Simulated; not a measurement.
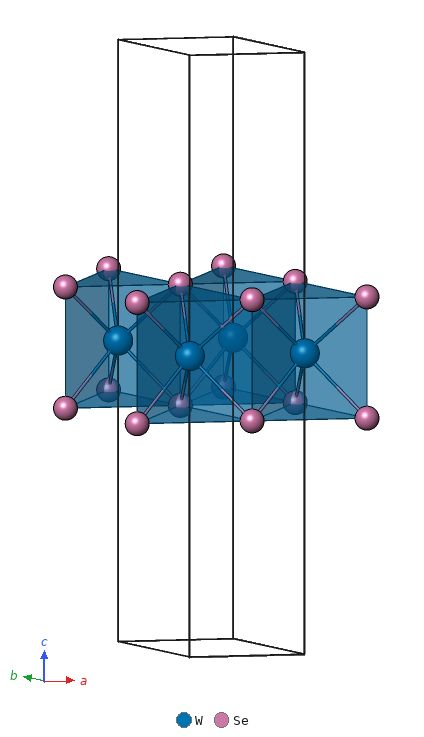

View from the side at a slight tilt, drawn as a polyhedral model. The wireframe shows the simulation cell. A few atoms beyond the faces are included.

WSe$_{2}$, a = 3.20 Å, b = 3.20 Å, c = 16.86 Å, α = 90.00°, β = 90.00°, γ = 120.00°.

Calculation details: unnamed code, DFT PBEsol, scalar-relativistic, plane waves, PAW; plane-wave cutoff 420 eV, a 12×12×2 sampling of the Brillouin zone, Gaussian smearing of 0.02 eV, no spin polarisation.

What is the electronic character?

A semiconductor at this level, with a gap of 1.56 eV.

The cell started as a structure listed in the Materials Project. The cell was then strained or its atoms displaced on purpose. It was the input of a calculation with the program.

Cost: the run behind this (3 atoms in its input, 2 SCF iterations) took 39 s of wall time on one thread of AMD EPYC 7571, with a peak memory of 0.49 GiB. The host was shared, so the time is rough. The program was a development build.
